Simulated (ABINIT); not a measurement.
# Infrared spectrum of NaCl from first principles

NaCl in the cubic space group Fm3̄m; a = 5.465 Å. Zone-centre modes computed with LDA in ABINIT (a plane-wave cutoff of 1034 eV and 6 × 6 × 6 k-points), at the computed lattice constants. Each line is drawn with a width of 10 cm⁻¹, chosen for the plot; the lines are those of transverse modes, and the longitudinal ones of polar modes lie higher.

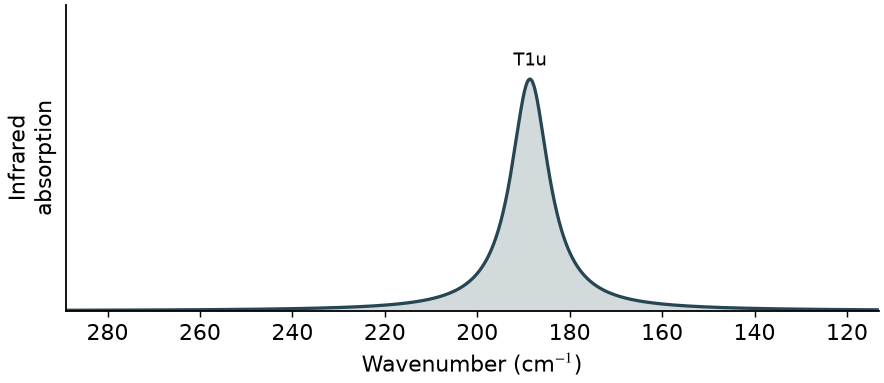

With two atoms in the primitive cell there are 3 optical modes. The two transverse ones lie at 188.6 cm⁻¹; the longitudinal one is lifted by its electric field. The vibrations raise the dielectric constant from 2.68 (electrons alone) to 5.48. By the Lyddane–Sachs–Teller relation the longitudinal partner of the single infrared mode then lies at 270 cm⁻¹.

Measured cost of this study's runs, whether or not they are used above (ABINIT, LDA, NaCl, 2 atoms, k-mesh 6×6×6, cutoff 38 Ha), on shared hosts:

| run | hardware | wall time |
| --- | --- | --- |
| single point | 2 MPI ranks of Arm Neoverse V2 | 17 s |
| zone-centre linear response | 2 MPI ranks of Arm Neoverse V2 | 13 min |
| zone-centre analysis | 1 thread of Arm Neoverse V2 | 0.52 s |

Each time is that of one step. Some steps read the files of earlier runs, which need not all be listed here.
